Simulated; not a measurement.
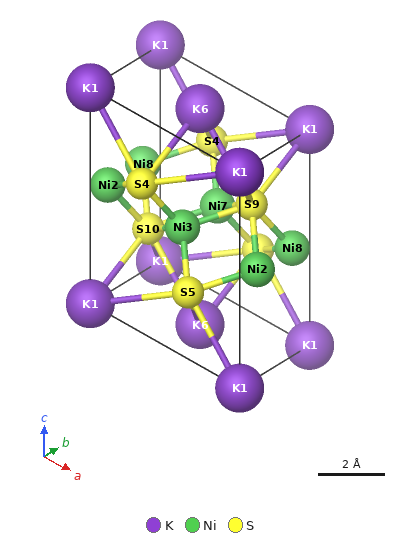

*The structure (ball-and-stick view of the reduced cell, seen slightly off an axis; atoms are numbered from 1 in the order of the input).*

## Run report: KNi2S2, single-point calculation

KNi2S2 (I4/mmm, 10 atoms in the cell), computed with DFT PBE, scalar-relativistic, plane waves, PAW, spin-polarised.

The structure derives from an entry of the Crystallography Open Database. Figures and captions count atoms from 1; the log counts them from 0 in places.

## Input
```yaml
crystal:
  lattice:
    - [1.9113785877, -1.9113785877, -6.2749564117]
    - [1.9113785877, -1.9113785877, 6.2749564117]
    - [-3.8227571755, -3.8227571755, 0.0]
  atoms:
    - { symbol: K, position: [0.0, 0.0, 0.0] }
    - { symbol: Ni, position: [-0.5, 0.0, -0.25], spin: 0.8 }
    - { symbol: Ni, position: [0.0, 0.5, -0.25], spin: 0.8 }
    - { symbol: S, position: [-0.3457106611, 0.3457106611, 0.0] }
    - { symbol: S, position: [-0.6542893389, 0.6542893389, 0.0] }
    - { symbol: K, position: [0.5, 0.5, 0.5] }
    - { symbol: Ni, position: [0.0, 0.5, 0.25], spin: 0.8 }
    - { symbol: Ni, position: [0.5, 1.0, 0.25], spin: 0.8 }
    - { symbol: S, position: [0.1542893389, 0.8457106611, 0.5] }
    - { symbol: S, position: [-0.1542893389, 1.1542893389, 0.5] }
basis:
  ecutwfc: 420
  ecutrho_ratio: 4
kpoints:
  mp_grid: { grid: [6, 6, 6] }
hamiltonian:
  xc: pbe
scf:
  occupations: { method: gaussian, width: 0.05 }
  lower_state_search: "off"
output:
  forces: true
  stress: true
  eigenvalues: true
  populations: true
magnetization:
  spin_polarized: true
```

Launch command:
```bash
dft run input.yaml --threads 4 --pin off --max-ram 10240MiB --backend cpu --events-out ev --progress --plain --runs-dir out
```

## The program's output
```
Engine: dft, aarch64-unknown-linux-gnu
Pseudopotentials: kind: paw
Pseudopotential: K, paw, valence charge 9, recommended cutoff 420 eV (normal), K.paw
Pseudopotential: Ni, paw, valence charge 18, recommended cutoff 420 eV (normal), Ni.paw
Pseudopotential: S, paw, valence charge 6, recommended cutoff 420 eV (normal), S.paw
Functional definition: PBE
  parameter kappa = 0.804
  parameter beta = 0.06672455060314922
  exchange = pbe_x(kappa = kappa, mu = beta*pi^2/3)
  correlation = pbe_c(beta = beta)
Crystal: 10 atoms, lattice volume = 183.398 Å³
Basis set: ecut = 420 eV, 3591 PW (Γ), exchange–correlation on 96×96×80 points (8 copies of the dense FFT grid, shifted against one another)
Bands: 71, of which v1, the nominal top of the filled ones, is band 57 counted from 1 (56 counted from 0)
Symmetry: 16 space group operations
Space group: I4/mmm (ITA 139), of the structure as read, at distance tolerance 5.7e-5 Å
Magnetic group: BNS 139.531 (UNI 1191), of the structure as read, at distance tolerance 5.7e-5 Å
k-points: 52 of 216
Non-local potential: K, projectors of the file, l = 0: 3, l = 1: 2, l = 2: 2
Non-local potential: Ni, projectors of the file, l = 0: 3, l = 1: 2, l = 2: 3, l = 3: 1
Non-local potential: S, projectors of the file, l = 0: 2, l = 1: 2, l = 2: 2
PAW form: soft (Blöchl's): semilocal exchange-correlation on the pseudo side does not see the compensation charge
PAW one-centre angular grid: K, 110 points (default); XC on 64 Gauss nodes
PAW one-centre angular grid: Ni, 590 points (default); XC on 64 Gauss nodes
PAW one-centre angular grid: S, 110 points (default); XC on 64 Gauss nodes
Initial density: superposition of atomic densities (chi_scale 0.1, normalization cell, long waves kept (reshape's long-wave potential 0.05 eV rms))
Starting moments: Σ|m| = 3.2 μB on 4 of 10 sites
Initial wavefunctions: pseudopotential atomic-orbital guess
Functional: x = pbe(κ = 0.804, μ = 0.2195149727645171), c = pbe(β = 0.06672455060314922)
SCF iter   1: F=—  HF=-30052.734972 eV  |F-HF|=—  |Δ(HF+E_count)|=         —  Δρ=1.00e-1 (↑3.71e-2 ↓1.00e-1)  dr2=2.75e1  dr2_m=1.91e0  M=1.366 μB ∫|m|=1.386 μB  β_m=0.30  ethr=3.10e-3  ⟨swp⟩=6.0  Hψ=27804  notcnv=0  defer=190
preconditioner: auto → Kerker (q_TF=auto, 2.520 Å⁻¹)  [metal: Δε(μ)=0.018 eV  Ē_g=10.067 eV  σ=0.050 eV  W_gap=0.20  n_scr=42 (ndim 8)  ℏωp=24.2 eV  f_vac=0.005  D(μ)=8.08/eV (n_scr^D=74)]
spin=Collinear: Kerker preconditioning applied to the charge; magnetization (m = ρ↑ − ρ↓) channel mixes plain (no charge-response kernel on spin).
SCF iter   2: F=—  HF=-30049.777980 eV  |F-HF|=—  |Δ(HF+E_count)|=    2.96e0  Δρ=2.43e-2 (↑2.43e-2 ↓1.71e-2)  dr2=2.13e0  dr2_m=6.66e-2  M=2.460 μB ∫|m|=2.473 μB  β_m=0.30  ethr=3.10e-3  ⟨swp⟩=3.0  Hψ=15369  notcnv=0  defer=742
SCF iter   3: F=—  HF=-30049.218503 eV  |F-HF|=—  |Δ(HF+E_count)|=   5.59e-1  Δρ=2.05e-2 (↑9.95e-3 ↓2.05e-2)  dr2=1.37e0  dr2_m=1.87e-1  M=2.105 μB ∫|m|=2.123 μB  β_m=0.30  ethr=1.87e-3  ⟨swp⟩=2.5  Hψ=11168  notcnv=0  defer=710
SCF iter   4: F=—  HF=-30048.773460 eV  |F-HF|=—  |Δ(HF+E_count)|=   4.45e-1  Δρ=8.21e-3 (↑8.21e-3 ↓4.44e-3)  dr2=3.04e-1  dr2_m=1.19e-2  M=2.429 μB ∫|m|=2.448 μB  β_m=1.00  ethr=1.20e-3  ⟨swp⟩=2.9  Hψ=12056  notcnv=0  defer=710
SCF iter   5: F=—  HF=-30048.774888 eV  |F-HF|=—  |Δ(HF+E_count)|=   1.43e-3  Δρ=2.94e-3 (↑2.94e-3 ↓1.96e-3)  dr2=6.12e-2  dr2_m=2.14e-3  M=2.405 μB ∫|m|=2.440 μB  β_m=0.30  ethr=2.67e-4  ⟨swp⟩=2.7  Hψ=9409  notcnv=0  defer=685
SCF iter   6: F=—  HF=-30048.763192 eV  |F-HF|=—  |Δ(HF+E_count)|=   1.17e-2  Δρ=2.56e-3 (↑2.00e-3 ↓2.56e-3)  dr2=6.87e-3  dr2_m=7.15e-3  M=2.326 μB ∫|m|=2.363 μB  β_m=0.30  ethr=5.37e-5  ⟨swp⟩=2.6  Hψ=10810  notcnv=0  defer=685
Mixer restart at iter 6: flushing history
spin-set hold released at iteration 6 (site moments contracting): the magnetisation degrees of freedom join the quasi-Newton model from the next iteration; the mixer history was flushed
SCF iter   7: F=—  HF=-30048.766535 eV  |F-HF|=—  |Δ(HF+E_count)|=   3.34e-3  Δρ=2.99e-3 (↑1.91e-3 ↓2.99e-3)  dr2=5.12e-3  dr2_m=9.11e-3  M=2.274 μB ∫|m|=2.311 μB  β_m=0.65  ethr=6.02e-6  ⟨swp⟩=1.5  Hψ=7357  notcnv=0  defer=685
SCF iter   8: F=—  HF=-30048.772367 eV  |F-HF|=—  |Δ(HF+E_count)|=   5.83e-3  Δρ=2.55e-3 (↑2.55e-3 ↓2.39e-3)  dr2=1.59e-3  dr2_m=1.01e-2  M=2.149 μB ∫|m|=2.186 μB  β_m=0.82  ethr=4.50e-6  ⟨swp⟩=2.0  Hψ=11737  notcnv=0  defer=685
SCF iter   9: F=—  HF=-30048.777806 eV  |F-HF|=—  |Δ(HF+E_count)|=   5.44e-3  Δρ=4.72e-3 (↑1.32e-3 ↓4.72e-3)  dr2=1.67e-2  dr2_m=1.47e-2  M=1.939 μB ∫|m|=1.976 μB  β_m=0.13  ethr=1.39e-6  ⟨swp⟩=2.0  Hψ=13062  notcnv=0  defer=685
SCF iter  10: F=—  HF=-30048.777803 eV  |F-HF|=—  |Δ(HF+E_count)|=   3.50e-6  Δρ=2.72e-3 (↑2.72e-3 ↓1.42e-3)  dr2=3.64e-3  dr2_m=7.05e-3  M=1.843 μB ∫|m|=1.877 μB  β_m=0.53  ethr=1.39e-6  ⟨swp⟩=2.1  Hψ=13194  notcnv=0  defer=685
SCF iter  11: F=—  HF=-30048.782223 eV  |F-HF|=—  |Δ(HF+E_count)|=   4.42e-3  Δρ=2.23e-3 (↑2.23e-3 ↓1.39e-3)  dr2=1.15e-3  dr2_m=5.44e-3  M=1.529 μB ∫|m|=1.558 μB  β_m=0.25  ethr=1.39e-6  ⟨swp⟩=2.0  Hψ=11322  notcnv=0  defer=685
SCF iter  12: F=—  HF=-30048.784734 eV  |F-HF|=—  |Δ(HF+E_count)|=   2.51e-3  Δρ=1.56e-3 (↑1.18e-3 ↓1.56e-3)  dr2=3.63e-4  dr2_m=3.09e-3  M=1.304 μB ∫|m|=1.328 μB  β_m=0.52  ethr=1.01e-6  ⟨swp⟩=2.0  Hψ=9992  notcnv=0  defer=685
SCF iter  13: F=—  HF=-30048.786666 eV  |F-HF|=—  |Δ(HF+E_count)|=   1.93e-3  Δρ=5.30e-4 (↑3.90e-4 ↓5.30e-4)  dr2=4.37e-4  dr2_m=1.88e-4  M=0.800 μB ∫|m|=0.811 μB  β_m=0.82  ethr=3.18e-7  ⟨swp⟩=3.0  Hψ=15041  notcnv=0  defer=685
SCF iter  14: F=—  HF=-30048.786723 eV  |F-HF|=—  |Δ(HF+E_count)|=   5.65e-5  Δρ=1.51e-4 (↑1.51e-4 ↓7.91e-5)  dr2=1.56e-5  dr2_m=1.38e-5  M=0.927 μB ∫|m|=0.941 μB  β_m=0.83  ethr=3.18e-7  ⟨swp⟩=2.1  Hψ=12293  notcnv=0  defer=669
SCF iter  15: F=—  HF=-30048.786695 eV  |F-HF|=—  |Δ(HF+E_count)|=   2.78e-5  Δρ=8.32e-5 (↑8.32e-5 ↓5.99e-5)  dr2=1.79e-6  dr2_m=8.03e-6  M=0.917 μB ∫|m|=0.930 μB  β_m=0.92  ethr=1.37e-8  ⟨swp⟩=2.0  Hψ=11461  notcnv=0  defer=669
SCF iter  16: F=—  HF=-30048.786702 eV  |F-HF|=—  |Δ(HF+E_count)|=   7.29e-6  Δρ=2.16e-5 (↑2.16e-5 ↓1.71e-5)  dr2=3.20e-7  dr2_m=5.79e-7  M=0.897 μB ∫|m|=0.910 μB  β_m=0.96  ethr=1.57e-9  ⟨swp⟩=2.0  Hψ=12637  notcnv=0  defer=669
SCF iter  17: F=—  HF=-30048.786703 eV  |F-HF|=—  |Δ(HF+E_count)|=   5.72e-7  Δρ=6.24e-6 (↑2.84e-6 ↓6.24e-6)  dr2=2.09e-7  dr2_m=6.95e-9  M=0.890 μB ∫|m|=0.903 μB  β_m=0.98  ethr=8.77e-11  ⟨swp⟩=12.8  Hψ=40160  notcnv=0
iter 18 did not close the SCF: its close was put off for a magnetic moment that had not settled (scf_convergence_deferred on its scf_iter line)
SCF iter  18: F=-30048.786703 eV  HF=-30048.786703 eV  |F-HF|=5.82e-8  |Δ(HF+E_count)|=   1.13e-8  Δρ=3.64e-6 (↑1.84e-6 ↓3.64e-6)  dr2=7.64e-8  dr2_m=1.76e-9  M=0.890 μB ∫|m|=0.903 μB  β_m=0.99  ethr=8.77e-11  ⟨swp⟩=2.0  Hψ=20713  notcnv=0
SCF iter  19: F=-30048.786703 eV  HF=-30048.786703 eV  |F-HF|=1.30e-9  |Δ(HF+E_count)|=   6.66e-9  Δρ=5.88e-7 (↑5.88e-7 ↓4.46e-7)  dr2=2.11e-9  dr2_m=2.80e-10  M=0.890 μB ∫|m|=0.903 μB  ethr=6.70e-11  ⟨swp⟩=2.3  Hψ=21581  notcnv=0
SCF 1 converged in 19 iterations: F = -30048.786703 eV  dr2 = 2.11e-9
  greatest PAW one-centre occupation: 1.001 electrons in one spin orbital (limit 2), on the Ni atom at site 7 (counted from 0), in its partial waves of l = 1
```

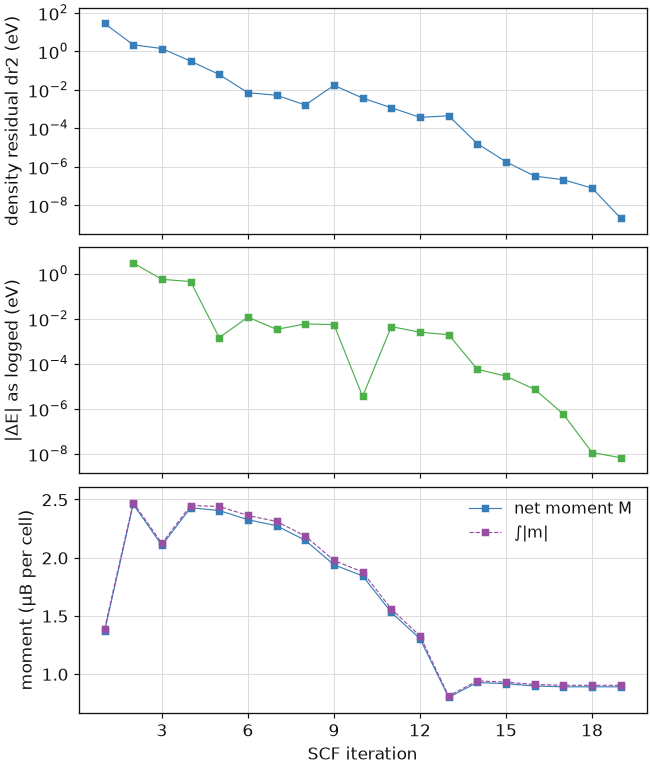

*Convergence of the self-consistent field: density residual dr2, size of the energy change and magnetic moment against the SCF iteration.*

The residual comes down, with one marked jump up, by a factor of about 10, at step 9. The net moment goes from 1.4 to 0.9 μB per cell, with excursions between 0.8 and 2.5 on the way.

```
SCF converged after 19 iterations
Magnetization: 0.8899 μB (57.4450 up, 56.5550 down)
Absolute magnetization: 0.9025 μB (∫|ρ↑−ρ↓|, with the PAW one-centre terms)
Spin contamination: 0.0014 ħ² per cell (⟨S²⟩ above its minimum at these occupations)
Per-site moments (μB) at R_I (Å): [(0.004316463897017154, 1.3715896472401299), (0.16315560388360223, 0.931204889316231), (0.16315560388360223, 0.931204889316231), (0.029802637866555588, 0.931204889316231), (0.029802637866555657, 0.9312048893162311), (0.004316463897017174, 1.3715896472401297), (0.16315560388360226, 0.9312048893162311), (0.16315560388360223, 0.931204889316231), (0.0298026378665556, 0.931204889316231), (0.029802637866555654, 0.931204889316231)]
Free energy (F): -30048.786703 eV
Harris-Foulkes:  -30048.786703 eV  (|F-HF|=1.30e-9)
Internal energy: -30048.772976 eV  (E = F + TS)
E sigma→0 (E₀):  -30048.779839 eV
Entropy (-TS):   -0.013727 eV (-1.373 meV/atom)
Fermi energy:    9.347682 eV
--- Per-component energies (eV) ---
  E_band       = -1859.764267
  E_kinetic    = 2073.846479
  E_local      = -24978.716342  (includes V_loc(G=0)·N_el)
  E_nonlocal   = 2702.978871
  E_hartree    = 10834.891159
  E_xc         = -998.320207
  E_vxc        = -1117.709520  (∫ρ·V_xc dr)
  E_paw        = -10501.193528  (= ΣΔE_a)
  E_vpaw       = -2209.943498  (= ΣTr[D̂ρ^β])
  E_aug_tail   = 0.002196  (compensation charges beyond the density's cutoff)
  E_ewald      = -9182.261604
  E_smearing   = -0.013727  (= −TS)
  E_closure    = 0.000000  (closes the sum)
  Σ components = -30048.786703   (vs F -30048.786703, Δ=0.00e0)
--- Forces (eV/Å), atoms counted from 1 ---
  atom   1  K     -0.00000000     0.00000000     0.00000000
  atom   2  Ni    -0.00000000     0.00000000    -0.00000000
  atom   3  Ni     0.00000000    -0.00000000    -0.00000000
  atom   4  S     -0.00000000     0.00000000     0.00136372
  atom   5  S     -0.00000000    -0.00000000    -0.00136372
  atom   6  K      0.00000000    -0.00000000     0.00000000
  atom   7  Ni    -0.00000000     0.00000000    -0.00000000
  atom   8  Ni     0.00000000    -0.00000000    -0.00000000
  atom   9  S      0.00000000    -0.00000000     0.00136372
  atom  10  S     -0.00000000    -0.00000000    -0.00136372
  max |Σ_I F_I| component: 2.08e-17 eV/Å
--- Stress (GPa, compression-positive) ---
        0.074510      -0.005230      -0.000000
       -0.005230       0.074510      -0.000000
        0.000000      -0.000000       0.011013
  P = ⅓ Tr σ = 0.0533 GPa (0.533 kbar)
--- Band table (eV; the first three rows and the last of 104) ---
  k-point 0 ↑: bands = ["-93.9755", "-93.9718", "-93.9718", "-93.9682", "-54.4174", "-54.4169", "-54.4122", "-54.4117", "-54.3986", "-54.3940", "-54.3940", "-54.3897", "-54.3686", "-54.3681", "-54.3645", "-54.3640", "-21.3365", "-21.2971", "-5.3634", "-5.1007", "-4.9891", "-4.9865", "-4.7792", "-4.7534", "-4.7533", "-4.1924", "-4.1133", "-3.8949", "2.7740", "2.8374", "3.3625", "4.4333", "4.6266", "4.6271", "4.7598", "4.8246", "4.9497", "4.9499", "5.0897", "5.8387", "6.2232", "6.7751", "6.8985", "6.9120", "6.9292", "7.6098", "7.7437", "7.7451", "7.7789", "7.8584", "7.9032", "7.9787", "8.2521", "8.2531", "8.6725", "8.7854", "8.7856", "10.0725", "10.0734", "10.0829", "11.2053", "12.7383", "12.9660", "12.9755", "13.4271", "14.3559", "14.3845", "14.5383", "14.6013", "15.2741", "15.9718"]
  k-point 1 ↑: bands = ["-93.9753", "-93.9721", "-93.9716", "-93.9684", "-54.4165", "-54.4141", "-54.4121", "-54.4090", "-54.3983", "-54.3944", "-54.3938", "-54.3900", "-54.3719", "-54.3678", "-54.3677", "-54.3643", "-21.3338", "-21.2997", "-5.3350", "-5.0706", "-5.0192", "-4.9712", "-4.7845", "-4.7692", "-4.7272", "-4.2309", "-4.1192", "-3.9224", "2.8761", "2.8906", "3.4300", "4.4552", "4.4986", "4.6441", "4.7411", "4.7642", "4.8174", "4.9747", "5.0199", "5.6845", "6.2822", "6.7384", "6.9567", "6.9733", "7.0607", "7.5836", "7.6019", "7.7338", "7.7638", "7.9092", "8.1032", "8.1065", "8.1534", "8.1549", "8.7452", "8.7926", "8.8482", "9.8277", "9.8779", "10.0162", "11.6956", "13.0157", "13.0624", "13.2787", "13.7861", "14.1242", "14.2499", "14.6047", "14.6643", "15.5383", "15.8620"]
  k-point 2 ↑: bands = ["-93.9746", "-93.9728", "-93.9709", "-93.9691", "-54.4156", "-54.4130", "-54.4052", "-54.4003", "-54.3975", "-54.3952", "-54.3930", "-54.3908", "-54.3808", "-54.3765", "-54.3671", "-54.3650", "-21.3265", "-21.3067", "-5.2650", "-5.0925", "-4.9907", "-4.9290", "-4.8160", "-4.8124", "-4.6414", "-4.3426", "-4.1151", "-3.9919", "3.0269", "3.2249", "3.5003", "4.2940", "4.3195", "4.5171", "4.6862", "4.6899", "4.7921", "4.7923", "5.0510", "5.4095", "6.4252", "6.6947", "7.1369", "7.1426", "7.2962", "7.5194", "7.5313", "7.6924", "7.7111", "7.7473", "7.7772", "7.8577", "8.5452", "8.7784", "8.8092", "8.8105", "9.0383", "9.4585", "9.5202", "9.7931", "12.5647", "13.1193", "13.8160", "14.0236", "14.1089", "14.1972", "14.6645", "14.6986", "14.8421", "15.4496", "15.6164"]
  k-point 51 ↓: bands = ["-93.7751", "-93.7751", "-93.7715", "-93.7715", "-54.2240", "-54.2240", "-54.2195", "-54.2195", "-54.2111", "-54.2111", "-54.1891", "-54.1891", "-54.1844", "-54.1844", "-54.1623", "-54.1623", "-21.3140", "-21.3140", "-5.0781", "-5.0781", "-5.0146", "-5.0146", "-4.8687", "-4.8687", "-4.4368", "-4.4368", "-4.0182", "-4.0182", "3.5100", "3.5100", "3.7987", "3.7987", "4.2400", "4.2400", "4.7824", "4.7824", "4.9884", "4.9884", "5.0960", "5.0960", "6.7276", "6.7276", "7.3979", "7.3979", "7.4986", "7.4986", "7.7912", "7.7912", "7.8667", "7.8667", "7.8792", "7.8792", "8.9714", "8.9714", "9.0890", "9.0890", "9.1627", "9.1627", "9.6000", "9.6000", "13.2171", "13.2171", "14.2257", "14.2257", "14.6545", "14.6545", "14.7032", "14.7032", "15.4040", "15.4040", "15.4908"]
--- Löwdin populations: 10 sites ---
  site symbol       q [e]    m [muB]
     0      K      8.2835     0.0037
     1     Ni     17.4532     0.1532
     2     Ni     17.4532     0.1532
     3      S      6.5743     0.0654
     4      S      6.5743     0.0654
     5      K      8.2835     0.0037
     6     Ni     17.4532     0.1532
     7     Ni     17.4532     0.1532
     8      S      6.5743     0.0654
     9      S      6.5743     0.0654
  spilling = 0.011607 (of n_electrons = 114.000000)
```

## File populations.tsv
```
# site	symbol	l	j	q_up	q_dn
# orbitals = lowdin
# n_electrons = 114.000000
# spilling = 0.011607
0	K	0_3S	-	0.993641	0.993582
0	K	0_4S	-	0.155752	0.152421
0	K	1_3P	-	2.994213	2.993924
1	Ni	0_3S	-	0.997754	0.997752
1	Ni	0_4S	-	0.287087	0.287017
1	Ni	1_3P	-	2.998636	2.998540
1	Ni	2_3D	-	4.519727	4.366647
2	Ni	0_3S	-	0.997754	0.997752
2	Ni	0_4S	-	0.287087	0.287017
2	Ni	1_3P	-	2.998636	2.998540
2	Ni	2_3D	-	4.519727	4.366647
3	S	0_3S	-	0.892606	0.888522
3	S	1_3P	-	2.427249	2.365884
4	S	0_3S	-	0.892606	0.888522
4	S	1_3P	-	2.427249	2.365884
5	K	0_3S	-	0.993641	0.993582
5	K	0_4S	-	0.155752	0.152421
5	K	1_3P	-	2.994213	2.993924
6	Ni	0_3S	-	0.997754	0.997752
6	Ni	0_4S	-	0.287087	0.287017
6	Ni	1_3P	-	2.998636	2.998540
6	Ni	2_3D	-	4.519727	4.366647
7	Ni	0_3S	-	0.997754	0.997752
7	Ni	0_4S	-	0.287087	0.287017
7	Ni	1_3P	-	2.998636	2.998540
7	Ni	2_3D	-	4.519727	4.366647
8	S	0_3S	-	0.892606	0.888522
8	S	1_3P	-	2.427249	2.365884
9	S	0_3S	-	0.892606	0.888522
9	S	1_3P	-	2.427249	2.365884
```

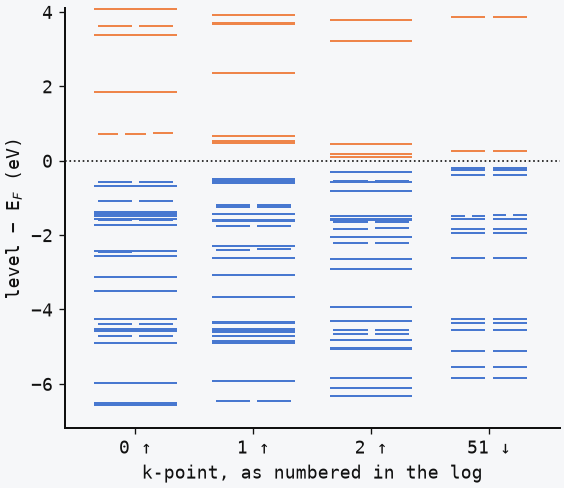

*Kohn–Sham levels near the Fermi level (dotted) at the few k-points that the log prints; levels within 0.02 eV of each other stand side by side.*

The system is metallic on the full mesh.

## Summary

```json
{"quantity": "outcome", "value": "converged"}
{"quantity": "space group (tolerance 0.01 Å)", "value": "I4/mmm (139)"}
{"quantity": "electrons treated", "value": "114"}
{"quantity": "free energy", "value": "−30048.7867 eV"}
{"quantity": "Fermi energy", "value": "9.348 eV"}
{"quantity": "gap on the k-point mesh", "value": "none (metallic)"}
{"quantity": "net moment of the cell", "value": "0.89 μB"}
{"quantity": "integrated absolute moment", "value": "0.90 μB"}
{"quantity": "pressure", "value": "0.05 GPa"}
{"quantity": "largest force (length of the vector)", "value": "0.001 eV/Å"}
{"quantity": "hardware", "value": "4 threads of Arm Neoverse V1, 24 GiB of memory available, shared host"}
{"quantity": "wall time", "value": "57 s (CPU time 3.5 min)"}
{"quantity": "peak memory", "value": "1.2 GiB"}
```
